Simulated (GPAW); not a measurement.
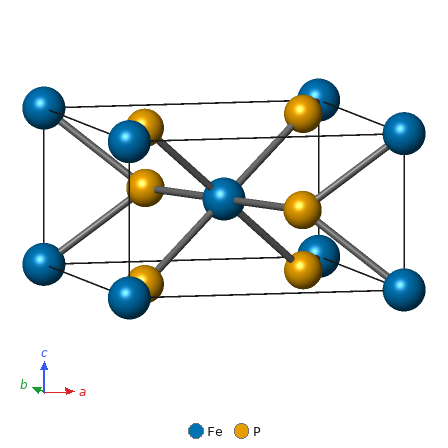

System: FeP₂, space group Pnnm (No. 58). The picture shows the conventional cell.

Input of the run:
```
from ase import Atoms
from ase.eos import EquationOfState
from ase.io import Trajectory
from ase.units import GPa
from ase.parallel import parprint
from gpaw import GPAW, PW, setup_paths

setup_paths.insert(0, '.')

atoms = Atoms(['Fe', 'Fe', 'P', 'P', 'P', 'P'],
              cell=[[4.91822373, 0.0, 0.0],
                    [0.0, 5.62703023, 0.0],
                    [0.0, 0.0, 2.71536528]],
              scaled_positions=[[0.0, 0.0, 0.0],
                                [0.5, 0.5, 0.5],
                                [0.82900046, 0.63059965, 0.0],
                                [0.17099954, 0.36940035, 0.0],
                                [0.67099954, 0.13059965, 0.5],
                                [0.32900046, 0.86940035, 0.5]],
              pbc=True)
atoms.set_initial_magnetic_moments([3.0, 3.0, 0.0, 0.0, 0.0, 0.0])

traj = Trajectory('eos.traj', 'w')
volumes, energies = [], []
for x in [0.94, 0.96, 0.98, 1.0, 1.02, 1.04, 1.06]:
    a = atoms.copy()
    a.set_cell(atoms.cell * x**(1 / 3), scale_atoms=True)
    calc = GPAW(mode=PW(600),
                xc='PBEsol',
                kpts={'size': (6, 5, 10), 'gamma': True},
                occupations={'name': 'fermi-dirac', 'width': 0.05},
                nbands=36,
                convergence={'density': 1e-05, 'energy': 1e-05},
                maxiter=150,
                txt=f'eos-{x:.2f}.txt')
    a.calc = calc
    energies.append(a.get_potential_energy(force_consistent=True))
    volumes.append(a.get_volume())
    p = -a.get_stress()[:3].mean() / GPa
    calc.write(f'eos-{x:.2f}.gpw')
    traj.write(a)
    parprint(f'{x:.2f} {volumes[-1]:10.4f} A^3 {energies[-1]:14.6f} eV {p:9.3f} GPa', flush=True)

v0, e0, B = EquationOfState(volumes, energies, eos='birchmurnaghan').fit()
parprint(f'V0 = {v0:.4f} A^3, E0 = {e0:.6f} eV, B0 = {B / GPa:.2f} GPa')
```

Run as:
```bash
gpaw-setup -f PBEsol Fe P
OMP_NUM_THREADS=1 mpirun -n 4 gpaw python run.py
```

Calculation (GPAW 26.7.0): PAW DFT in plane waves, on a grid or in atomic orbitals, collinear spins; energies at scaled volumes of the given cell, shape and fractions fixed, counted from the fit's minimum, third-order Birch-Murnaghan fit. Level: PBEsol, collinear spin.

| setting | value |
| --- | --- |
| k mesh | 6×5×10 |
| occupations | Fermi–Dirac |
| smearing width | 0.05 eV |
| potentials | PAW data sets made by gpaw setup for the functional |
| wave cutoff | 600 eV |
| program settings | basis pw |

Predict the energy and pressure against volume. The volume takes the values 11.77, 12.02, 12.27, 12.52, 12.78, 13.03, 13.28 Å³/atom.

A third-order Birch–Murnaghan fit gives V0 = 12.44 Å³/atom, B0 = 204 GPa and B′ = 4.5. The energy is 25.31 meV/atom at volume 11.77 Å³/atom and 31.56 meV/atom at 13.28 Å³/atom; the lowest computed point is at volume 12.52 Å³/atom (0.34 meV/atom). The pressure falls from 12.65 GPa at volume 11.77 Å³/atom to −11.51 GPa at 13.28 Å³/atom, and changes sign near 12.44 Å³/atom.

| volume (Å³/atom) | energy (meV/atom) | pressure (GPa) |
| --- | --- | --- |
| 11.77 | 25.31 | 12.65 |
| 12.02 | 9.53 | 7.43 |
| 12.27 | 1.47 | 2.75 |
| 12.52 | 0.34 | −1.43 |
| 12.78 | 5.40 | −5.17 |
| 13.03 | 16.01 | −8.52 |
| 13.28 | 31.56 | −11.51 |

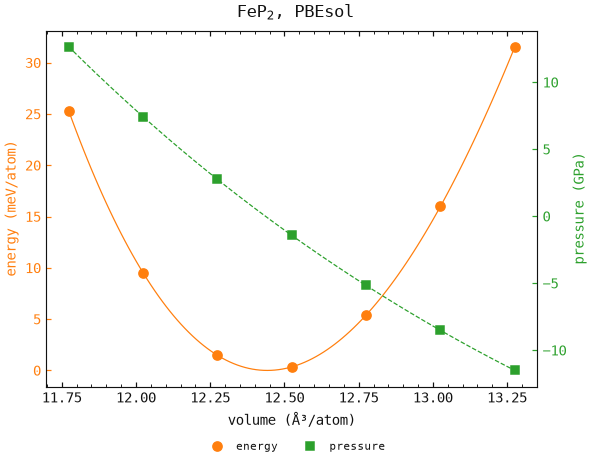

Keep in mind: shape and atomic fractions are frozen while scaling, which makes layered, chain and framework solids too stiff.

Time and hardware: the PBEsol equation of state behind this (6 atoms in its input) took 18 min of wall time on 4 MPI ranks of Arm Neoverse V1. The host was shared, so the time is rough.
